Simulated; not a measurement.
# Optical absorption of HgS by r²SCAN, LDA and PBE

HgS, trigonal, space group P3₂21 (No. 154), a = 4.145 Å and c = 9.496 Å. The same cell was run with r²SCAN, LDA and PBE on 6 × 6 × 3 k-points, from independent transitions between the bands. The plot shows ε₂ for a field along the optic axis.

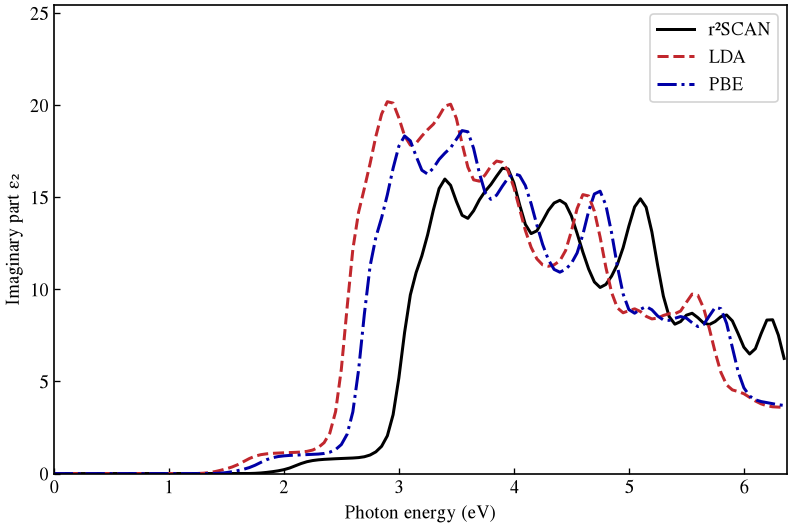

| functional | smallest vertical gap (eV) | ε∞, field along the optic axis |
| --- | --- | --- |
| r²SCAN | 1.74 | 8.94 |
| LDA | 1.32 | 11.12 |
| PBE | 1.45 | 10.27 |

r²SCAN opens the widest vertical gap, 1.74 eV, 0.42 eV more than LDA, and has the lowest ε∞. Small bumps can be left over from the k-mesh. Excitons are missing, so measured absorption is stronger near its onset. Local fields are left out. These functionals as a rule give too small a gap, while the missing spin–orbit coupling, sizeable for Hg, as a rule widens it.

Unless a measurement is named, the values are calculated.

Run times and hardware (SCF and optical response, HgS, 6 atoms, k-mesh 6×6×3, dense mesh 6×6×3), all on 4 threads of Intel Xeon Platinum 8488C (Sapphire Rapids), shared host:

| level | cutoff | wall time |
| --- | --- | --- |
| PBE | 420 eV | 1.8 min |
| LDA | 420 eV | 1.8 min |
| r2SCAN | 500 eV | 2.1 min |
